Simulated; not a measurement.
# ESR parameters of MnH4Br2O2

Aim: the g tensor that the resonance of MnH4Br2O2 should show and the anisotropy of its spins, with the hyperfine coupling at the magnetic ion.

Main program and level: unnamed code; DFT, PBE+U, plane-wave PAW, PAW set soft_2, collinear spin, scalar-relativistic.

## 1. Starting point

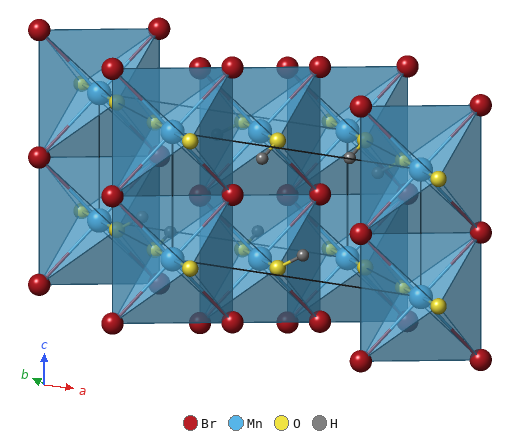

The starting structure, seen slightly off an axis (bromine red, manganese blue, oxygen yellow, hydrogen grey). This picture shows the conventional cell, with its axes. Some periodic images of atoms are drawn too.

As a file:

```cif
data_structure
_symmetry_space_group_name_H-M 'P 1'
_symmetry_Int_Tables_number 1
_cell_length_a 6.0062
_cell_length_b 6.0062
_cell_length_c 3.9637
_cell_angle_alpha 96.949
_cell_angle_beta 96.949
_cell_angle_gamma 95.912
_cell_volume 139.89
loop_
_atom_site_label
_atom_site_type_symbol
_atom_site_fract_x
_atom_site_fract_y
_atom_site_fract_z
_atom_site_occupancy
Br1 Br 0.24137 0.24137 0.57657 1
Br2 Br 0.75863 0.75863 0.42343 1
Mn3 Mn 0.00000 0.00000 0.00000 1
O4 O 0.24199 0.75801 0.00000 1
O5 O 0.75801 0.24199 0.00000 1
H6 H 0.77449 0.38998 0.14434 1
H7 H 0.61002 0.22551 0.85566 1
H8 H 0.38998 0.77449 0.14434 1
H9 H 0.22551 0.61002 0.85566 1
```

The structure is a relaxed one from the Materials Project, so its cell can be off by a few per cent.

The primitive cell that is run holds one Mn ion, whose images are parallel to it.

## 2. Spin density and spin-orbit coupling

One collinear run gives the spin density, also at the nuclei; a second pass then couples the two spin channels by spin-orbit coupling for several directions of the moment, which gives orbital moments and direction energies. U = 4 eV on Mn is meant to offset the tendency of semilocal functionals to spread the spin.

input.yaml reads:

```yaml
crystal:
  lattice:
    - [4.0223481705, -4.4604014598, 0.0]
    - [4.0223481705, 4.4604014598, 0.0]
    - [-0.7161055798, 0.0, 3.8984250953]
  atoms:
    - { symbol: Br, position: [0.241373, 0.241373, 0.576571] }
    - { symbol: Br, position: [0.758627, 0.758627, 0.423429] }
    - { symbol: Mn, position: [0.0, 0.0, 0.0], spin: 5.0 }
    - { symbol: O, position: [0.2419855, 0.7580145, 0.0] }
    - { symbol: O, position: [0.7580145, 0.2419855, 0.0] }
    - { symbol: H, position: [0.774492, 0.389977, 0.144337] }
    - { symbol: H, position: [0.610023, 0.225508, 0.855663] }
    - { symbol: H, position: [0.389977, 0.774492, 0.144337] }
    - { symbol: H, position: [0.225508, 0.610023, 0.855663] }
magnetization:
  spin_polarized: true
kpoints:
  mp_grid: { grid: [3, 3, 5] }
scf:
  lower_state_search: "off"
  occupations: { method: fermi_dirac, width: 0.01 }
hamiltonian:
  xc: pbe
  hubbard: [{ species: Mn, l: d, u_eff: 4 }]
output:
  efg:
    contact_densities: true
    quadrupole_moments_barn: { Br: 0.2579, Mn: 0.33, O: -0.02558, H: 0.00285783 }
  forces: true
  eigenstates:
    nscf_kmesh: { grid: [3, 3, 5] }
    top_band: c69
    magnetocrystalline_anisotropy:
      directions:
# [... lines on directions and stored grids left out ...]
```

Launch:

```console
$ dft run input.yaml --threads 2 --pin off --max-ram 5120MiB --backend cpu --events-out ev --progress --plain --runs-dir out
```

Numbers of over 12 decimals in the logs are rounded to 6 here.

Log:

```text
[...]
Engine: dft, x86_64-unknown-linux-gnu
Pseudopotentials: kind: paw
Pseudopotential: Br, paw, valence charge 7, recommended cutoff 420 eV (normal), Br.paw
Pseudopotential: Mn, paw, valence charge 15, recommended cutoff 420 eV (normal), Mn.paw
Pseudopotential: O, paw, valence charge 6, recommended cutoff 420 eV (normal), O.paw
Pseudopotential: H, paw, valence charge 1, recommended cutoff 420 eV (normal), H.paw
Functional definition: PBE
  parameter kappa = 0.804
  parameter beta = 0.066725
  exchange = pbe_x(kappa = kappa, mu = beta*pi^2/3)
  correlation = pbe_c(beta = beta)
Crystal: 9 atoms, lattice volume = 139.886 Å³
Basis set: ecut = 420 eV, 2755 PW (Γ), exchange–correlation on 90×90×54 points (8 copies of the dense FFT grid, shifted against one another)
Bands: 34, of which v1, the nominal top of the filled ones, is band 23 counted from 1 (22 counted from 0)
Symmetry: 4 space group operations
Space group: C2/m (ITA 12), of the structure as read, at distance tolerance 5.2e-5 Å
Magnetic group: BNS 12.58 (UNI 65), of the structure as read, at distance tolerance 5.2e-5 Å
k-points: 16 of 45
Non-local potential: Br, projectors of the file, l = 0: 2, l = 1: 2, l = 2: 2
Non-local potential: Mn, projectors of the file, l = 0: 3, l = 1: 2, l = 2: 3, l = 3: 1
Non-local potential: O, projectors of the file, l = 0: 2, l = 1: 2, l = 2: 1
Non-local potential: H, projectors of the file, l = 0: 2, l = 1: 1
PAW form: soft (Blöchl's): semilocal exchange-correlation on the pseudo side does not see the compensation charge
PAW one-centre angular grid: Br, 110 points (default); XC on 64 Gauss nodes
PAW one-centre angular grid: Mn, 590 points (default); XC on 64 Gauss nodes
PAW one-centre angular grid: O, 110 points (default); XC on 64 Gauss nodes
PAW one-centre angular grid: H, 110 points (default); XC on 64 Gauss nodes
Initial density: superposition of atomic densities (chi_scale 0.1, normalization cell, long waves kept (reshape's long-wave potential 0.15 eV rms))
Starting moments: Σ|m| = 5 μB on 1 of 9 sites
Initial wavefunctions: pseudopotential atomic-orbital guess
Functional: x = pbe(κ = 0.804, μ = 0.219515), c = pbe(β = 0.066725)
SCF iter   1: F=—  HF=-10687.299322 eV  |F-HF|=—  |Δ(HF+E_count)|=         —  Δρ=3.43e-1 (↑7.80e-2 ↓3.43e-1)  dr2=3.24e2  dr2_m=2.47e1  M=0.334 μB ∫|m|=0.388 μB  β_m=0.30  ethr=3.10e-3  ⟨swp⟩=6.8  Hψ=5363  notcnv=0
preconditioner: auto → Kerker (q_TF=auto, 2.258 Å⁻¹)  [metal: Δε(μ)=0.006 eV  Ē_g=13.943 eV  σ=0.010 eV  W_gap=0.15  n_scr=32 (ndim 8)  ℏωp=19.1 eV  f_vac=0.017  D(μ)=9.28/eV (n_scr^D=92)]
spin=Collinear: Kerker preconditioning applied to the charge; magnetization (m = ρ↑ − ρ↓) channel mixes plain (no charge-response kernel on spin).
SCF iter   2: F=—  HF=-10670.603848 eV  |F-HF|=—  |Δ(HF+E_count)|=    1.67e1  Δρ=6.87e-2 (↑6.87e-2 ↓4.73e-2)  dr2=1.25e1  dr2_m=2.12e-1  M=5.000 μB ∫|m|=5.004 μB  β_m=0.30  ethr=3.10e-3  ⟨swp⟩=5.4  Hψ=3500  notcnv=0  defer=157
preconditioner: auto → Resta (q_TF=auto, 2.258 Å⁻¹)  ε∞=3.1  [insulator: Δε(μ)=2.370 eV  Ē_g=12.353 eV  σ=0.010 eV  W_gap=1.00  n_scr=32 (ndim 8)  ℏωp=18.0 eV  f_vac=0.000  D(μ)=0.00/eV (n_scr^D=0)  ε∞_Penn≈3.1]
spin=Collinear: Resta preconditioning applied to the charge; magnetization (m = ρ↑ − ρ↓) channel mixes plain (no charge-response kernel on spin).
SCF iter   3: F=—  HF=-10667.415518 eV  |F-HF|=—  |Δ(HF+E_count)|=    3.19e0  Δρ=3.22e-2 (↑3.07e-2 ↓3.22e-2)  dr2=4.20e0  dr2_m=2.85e-2  M=5.000 μB ∫|m|=5.004 μB  β_m=0.30  ethr=3.10e-3  ⟨swp⟩=3.4  Hψ=2436  notcnv=0  defer=179
Mixer restart at iter 3: flushing history
spin-set hold released at iteration 3 (the charge has settled, or the pull on large starting moments outlasts its swing): the magnetisation degrees of freedom join the quasi-Newton model from the next iteration; the mixer history was flushed
SCF iter   4: F=—  HF=-10666.546587 eV  |F-HF|=—  |Δ(HF+E_count)|=   8.69e-1  Δρ=1.99e-2 (↑1.27e-2 ↓1.99e-2)  dr2=1.29e0  dr2_m=6.53e-2  M=5.000 μB ∫|m|=5.003 μB  β_m=0.44  ethr=3.10e-3  ⟨swp⟩=2.8  Hψ=2293  notcnv=0  defer=186
SCF iter   5: F=—  HF=-10666.521227 eV  |F-HF|=—  |Δ(HF+E_count)|=   2.54e-2  Δρ=7.55e-3 (↑5.87e-3 ↓7.55e-3)  dr2=1.68e-1  dr2_m=2.70e-2  M=5.000 μB ∫|m|=5.005 μB  β_m=0.64  ethr=2.86e-3  ⟨swp⟩=3.0  Hψ=1855  notcnv=0  defer=186
SCF iter   6: F=—  HF=-10666.586238 eV  |F-HF|=—  |Δ(HF+E_count)|=   6.50e-2  Δρ=1.19e-3 (↑1.15e-3 ↓1.19e-3)  dr2=6.77e-3  dr2_m=1.15e-4  M=5.000 μB ∫|m|=5.009 μB  β_m=0.75  ethr=3.72e-4  ⟨swp⟩=3.1  Hψ=2003  notcnv=0  defer=177
SCF iter   7: F=—  HF=-10666.591218 eV  |F-HF|=—  |Δ(HF+E_count)|=   4.98e-3  Δρ=6.48e-4 (↑6.48e-4 ↓6.10e-4)  dr2=1.73e-3  dr2_m=6.67e-6  M=5.000 μB ∫|m|=5.009 μB  β_m=0.70  ethr=1.50e-5  ⟨swp⟩=3.2  Hψ=1916  notcnv=0  defer=177
SCF iter   8: F=—  HF=-10666.591554 eV  |F-HF|=—  |Δ(HF+E_count)|=   3.36e-4  Δρ=2.01e-4 (↑1.98e-4 ↓2.01e-4)  dr2=2.28e-4  dr2_m=6.78e-7  M=5.000 μB ∫|m|=5.009 μB  β_m=0.85  ethr=3.85e-6  ⟨swp⟩=2.4  Hψ=1710  notcnv=0  defer=177
SCF iter   9: F=—  HF=-10666.591922 eV  |F-HF|=—  |Δ(HF+E_count)|=   3.68e-4  Δρ=4.32e-5 (↑3.77e-5 ↓4.32e-5)  dr2=1.29e-5  dr2_m=1.49e-7  M=5.000 μB ∫|m|=5.009 μB  β_m=0.91  ethr=5.07e-7  ⟨swp⟩=2.3  Hψ=1647  notcnv=0  defer=175
SCF iter  10: F=—  HF=-10666.591954 eV  |F-HF|=—  |Δ(HF+E_count)|=   3.19e-5  Δρ=1.15e-5 (↑1.15e-5 ↓1.06e-5)  dr2=4.81e-7  dr2_m=2.92e-8  M=5.000 μB ∫|m|=5.009 μB  β_m=0.95  ethr=2.88e-8  ⟨swp⟩=2.1  Hψ=1573  notcnv=0  defer=175
SCF iter  11: F=-10666.591954 eV  HF=-10666.591954 eV  |F-HF|=1.55e-8  |Δ(HF+E_count)|=   7.49e-7  Δρ=1.69e-6 (↑1.69e-6 ↓1.28e-6)  dr2=1.09e-8  dr2_m=5.21e-10  M=5.000 μB ∫|m|=5.009 μB  ethr=2.22e-10  ⟨swp⟩=18.2  Hψ=9930  notcnv=0
SCF 1 converged in 11 iterations: F = -10666.591954 eV  dr2 = 1.09e-8
  greatest PAW one-centre occupation: 1.004 electrons in one spin orbital (limit 2), on the Mn atom at site 2 (counted from 0), in its partial waves of l = 1
NSCF: frozen V_eff on 16 k-points
Magnetocrystalline anisotropy: 0 of 16 k-points coupled
Magnetocrystalline anisotropy: 16 of 16 k-points coupled
SCF converged after 11 iterations
Magnetization: 5.0000 μB (25.0000 up, 20.0000 down)
Absolute magnetization: 5.0088 μB (∫|ρ↑−ρ↓|, with the PAW one-centre terms)
Spin contamination: 0.0071 ħ² per cell (⟨S²⟩ above its minimum at these occupations)
Per-site moments (μB) at R_I (Å): [(0.026319, 0.977171), (0.026319, 0.977171), (4.225565, 0.890466), (0.00830169, 0.406747), (0.00830169, 0.406747), (0.00124444, 0.406747), (0.00124444, 0.406747), (0.00124444, 0.406747), (0.00124444, 0.406747)]
Free energy (F): -10666.591954 eV
Harris-Foulkes:  -10666.591954 eV  (|F-HF|=1.55e-8)
Internal energy: -10666.591954 eV  (E = F + TS)
E sigma→0 (E₀):  -10666.591954 eV
Fermi energy:    3.450895 eV
[...]
--- Forces (eV/Å), atoms counted from 1 ---
  atom   1  Br    -0.00669185     0.00000000     0.04541573
  atom   2  Br     0.00669185    -0.00000000    -0.04541573
  atom   3  Mn     0.00000000     0.00000000     0.00000000
  atom   4  O      0.00000000    -0.14494256    -0.00000000
  atom   5  O     -0.00000000     0.14494256     0.00000000
  atom   6  H     -0.07288566    -0.07244012    -0.05749123
  atom   7  H      0.07288566    -0.07244012     0.05749123
  atom   8  H     -0.07288566     0.07244012    -0.05749123
  atom   9  H      0.07288566     0.07244012     0.05749123
  max |Σ_I F_I| component: 0.00e0 eV/Å
--- PAW observables at the nuclei: V_zz in 10²¹ V/m², potentials from the cell's mean, atoms counted from 1 ---
  atom   1  Br V_zz =    -9.813683   η = 0.7877   by run symmetry: allowed   C_q = -61.1981 MHz
            electrostatic potential = -4904.142876 V   contact ρ = 293238.673159 e/Å³   contact ρ_s (e/Å³): all electrons +1.265500, valence +1.218452
  atom   2  Br V_zz =    -9.813683   η = 0.7877   by run symmetry: allowed   C_q = -61.1981 MHz
            electrostatic potential = -4904.142876 V   contact ρ = 293238.673159 e/Å³   contact ρ_s (e/Å³): all electrons +1.265500, valence +1.218452
  atom   3  Mn V_zz =    -3.830682   η = 0.1861   by run symmetry: allowed   C_q = -30.5664 MHz
            electrostatic potential = -3022.031313 V   contact ρ = 87778.492142 e/Å³   contact ρ_s (e/Å³): all electrons -3.893210, valence +5.827820
  atom   4  O  V_zz =   -16.127858   η = 0.5702   by run symmetry: allowed   C_q = +9.9754 MHz
            electrostatic potential = -616.625826 V   contact ρ = 2154.096692 e/Å³   contact ρ_s (e/Å³): all electrons +0.471425, valence +0.484141
  atom   5  O  V_zz =   -16.127858   η = 0.5702   by run symmetry: allowed   C_q = +9.9754 MHz
            electrostatic potential = -616.625826 V   contact ρ = 2154.096692 e/Å³   contact ρ_s (e/Å³): all electrons +0.471425, valence +0.484141
[...]
atom   9  H  V_zz =    +3.562830   η = 0.1453   by run symmetry: allowed   C_q = +0.2462 MHz
            electrostatic potential = -35.030473 V   contact ρ = 2.874114 e/Å³   contact ρ_s (e/Å³): all electrons +0.010587, valence +0.010519
--- Band table (eV; the first three rows and the last of 32) ---
[...]
Occupation matrices written to <dir>
```

The job ended after 52 s (2 threads of Intel Xeon Platinum 8375C at 2.90GHz (Ice Lake), shared host; peak memory 0.7 GiB; 1.7 min of CPU time).

The cell carries 5.00 μB, S = 5/2 on each ion. Mn (atom 3) has 2 O + 4 Br at 2.16 to 2.79 Å round it and 4.23 μB in its sphere.

From the anisotropy table, summed over the spheres:

| direction | energy (meV) | orbital moment (μB) | on atom 3 (μB) |
| --- | --- | --- | --- |
| [1 0 0] | 0.0000 | 0.0016 | 0.0015 |
| [0 1 0] | -0.2241 | 0.0031 | 0.0038 |
| [0 0 1] | 0.0473 | 0.0011 | 0.0008 |
| [1 1 0] | -0.1120 | 0.0024 | 0.0027 |
| [1 0 1] | 0.0420 | 0.0012 | 0.0008 |
| [0 1 1] | -0.0884 | 0.0021 | 0.0023 |
| [1 1 1] | -0.0467 | 0.0018 | 0.0018 |

With g(n) = 2.0023 + L(n)/S, L and S summed over the cell's ions (S = 5/2), fitted to a symmetric tensor and averaged over the point group, the principal values are:

| g | axis x | axis y | axis z |
| --- | --- | --- | --- |
| 2.0028 | 0.29 | 0.00 | 0.96 |
| 2.0030 | 0.96 | 0.00 | -0.29 |
| 2.0036 | 0.00 | 1.00 | 0.00 |

The direction energies per ion, fitted to a tensor and divided by S(S − 1/2), give D = -0.4 cm⁻¹ (-12 GHz), E = -0.0482 cm⁻¹ (-1.45 GHz).

Isotropic hyperfine couplings from the spin density at the nuclei:

| atom | nucleus | atoms with this value | A_iso (MHz) |
| --- | --- | --- | --- |
| 3 | ⁵⁵Mn | 1 | -127.4 |
| 1 | ⁸¹Br | 2 | 45.4 |
| 4 | ¹⁷O | 2 | -8.5 |
| 6 | ¹H | 4 | 1.4 |

The ion's own value rests on core polarisation and comes out too small in this program at this level.

## 3. Cost against result

No level is known beforehand to be right for these quantities, so the functional, U and numerical settings are varied. All functionals run on PAW datasets made for PBE.

Times are on 2 threads of Intel Xeon Platinum 8375C at 2.90GHz (Ice Lake), shared host.

| run | mesh | time | moment (μB) | g₁ | g₂ | g₃ | D (MHz) | A_iso ⁵⁵Mn (MHz) | A_iso ⁸¹Br (MHz) |
| --- | --- | --- | --- | --- | --- | --- | --- | --- | --- |
| PBE+U Mn 4 eV | 3×3×5 | 52 s | 5.00 | 2.0028 | 2.0030 | 2.0036 | -11979 | -127.4 | 45.4 |
| PBE | 3×3×5 | 49 s | 5.00 | 2.0047 | 2.0054 | 2.0073 | -16780 | -125.2 | 55.6 |
| PBE+U Mn 6 eV | 3×3×5 | 51 s | 5.00 | 2.0021 | 2.0022 | 2.0023 | -9901 | -127.1 | 41.0 |
| r2SCAN | 3×3×5 | 37 s | 5.00 | 2.0033 | 2.0037 | 2.0047 | -10291 | -109.2 | 61.5 |
| PBE+U Mn 4 eV, smearing 0.05 eV | 3×3×5 | 52 s | 5.00 | 2.0028 | 2.0030 | 2.0036 | -11979 | -127.4 | 45.4 |

## 4. A run with a fault

One setting is now spoilt on purpose, to see whether the program objects and how far the results move.

input.yaml: that of step 2 with these lines changed.

```diff
@@ -22,2 +22,3 @@
   occupations: { method: fermi_dirac, width: 0.01 }
+  max_iter: 5
 hamiltonian:
```

Log:

```text
[...]
[... 11 set-up lines as in the run before ...]
Crystal: 9 atoms, lattice volume = 139.886 Å³
Basis set: ecut = 420 eV, 2755 PW (Γ), exchange–correlation on 90×90×54 points (8 copies of the dense FFT grid, shifted against one another)
Bands: 34, of which v1, the nominal top of the filled ones, is band 23 counted from 1 (22 counted from 0)
[... 2 set-up lines as in the run before ...]
[...]
SCF iter   4: F=—  HF=-10666.542674 eV  |F-HF|=—  |Δ(HF+E_count)|=   8.68e-1  Δρ=1.98e-2 (↑1.27e-2 ↓1.98e-2)  dr2=1.29e0  dr2_m=6.57e-2  M=5.000 μB ∫|m|=5.003 μB  β_m=0.44  ethr=3.10e-3  ⟨swp⟩=7.2  Hψ=9155  notcnv=0
SCF iter   5: F=—  HF=-10666.518840 eV  |F-HF|=—  |Δ(HF+E_count)|=   2.38e-2  Δρ=7.62e-3 (↑5.91e-3 ↓7.62e-3)  dr2=1.71e-1  dr2_m=2.74e-2  M=5.000 μB ∫|m|=5.006 μB  β_m=0.64  ethr=2.86e-3  ⟨swp⟩=7.2  Hψ=8959  notcnv=0
Occupation matrices written to <dir>
Error: did not converge after 5 iterations: dr2 = 1.71e-1 (threshold 1.00e-7), under the density mixer `msr1`, which `scf.mixing.algorithm: auto` chose by the deck's other keys (type `scf.mixing.algorithm: msr1` to keep it); raise `scf.max_iter`, which need not help a stalled SCF, or adjust the mixing (`scf.mixing`) or, under a smearing, its width (`scf.occupations.width`, in either direction: another width is another result); this SCF holds its density and magnetisation to the symmetry operations that it keeps, and cannot end on a state that breaks one of them: if the state sought breaks one, re-run with `crystal.symmetry.detect: [rest of the remark cut]
```

Run time: 5.3 s. Hardware: 2 threads; peak memory 0.55 GiB.

The SCF did not converge, so its numbers describe nothing. The fault: the SCF is cut off. The fix: allow the SCF enough cycles.

## 5. Results

```json
{"spin": "S = 5/2 on Mn (as for Mn²⁺ high-spin d⁵), 2 O + 4 Br at 2.16 to 2.79 Å", "g": "2.0028, 2.0030, 2.0036", "D": "-0.4 cm⁻¹ (-12 GHz)", "E": "-0.0482 cm⁻¹ (-1.45 GHz)", "A_iso on Mn, atom 3": "-127.4 MHz (⁵⁵Mn)", "A_iso on Br, atom 1": "45.4 MHz (⁸¹Br)", "A_iso on O, atom 4": "-8.5 MHz (¹⁷O)", "A_iso on H, atom 6": "1.4 MHz (¹H)"}
```

As a paramagnet of local spins, MnH4Br2O2 has S = 5/2 on each ion and g = 2.0028, 2.0030, 2.0036, with D = -0.4 cm⁻¹ (-12 GHz) (PBE+U Mn 4 eV); the run puts the contact coupling on Mn at -127 MHz. The shift from the free-electron value is small, as for a half-filled shell without orbital momentum. D < 0: the spin prefers the main axis. The mean g shift is +0.003 at U = 0 eV, +0.001 at U = 4 eV and -0.000 at U = 6 eV. The run with smearing 0.05 eV moves g by less than 0.0001. Over the levels the principal g values move by up to 0.0050. Over the levels whose D holds up it spans -0.56 cm⁻¹ (-16.8 GHz) to -0.33 cm⁻¹ (-9.9 GHz). Orbital moments are counted in the atomic spheres alone. The contact coupling of a d ion comes from core polarisation, which the runs underestimate, at times by more than half, by the functional and perhaps by the program's treatment of the core; the orbital part of the hyperfine coupling isn't included. The parallel pattern is a device, not a claim about the crystal's order. In it the couplings also hold the fields sent by neighbouring ions, which cancel in part in other patterns, so they aren't those of a dilute ion. In a concentrated magnet the direction energies also hold anisotropic exchange.

[Logs are printed without paths, hosts, clocks, repeated set-up lines and the standing remarks that a program may print on its own settings, such as how far it seeks lower states.]

[Hosts, paths, dates, database ids (printed as entryN), source tags and the programs' standing remarks are cut or masked in the printed files.]

[A later check with an all-electron program, on Mn²⁺ in one crystal, gave about the same coupling, so for Mn the shortfall against experiment is probably not the program's treatment of the core; other ions were not checked so.]
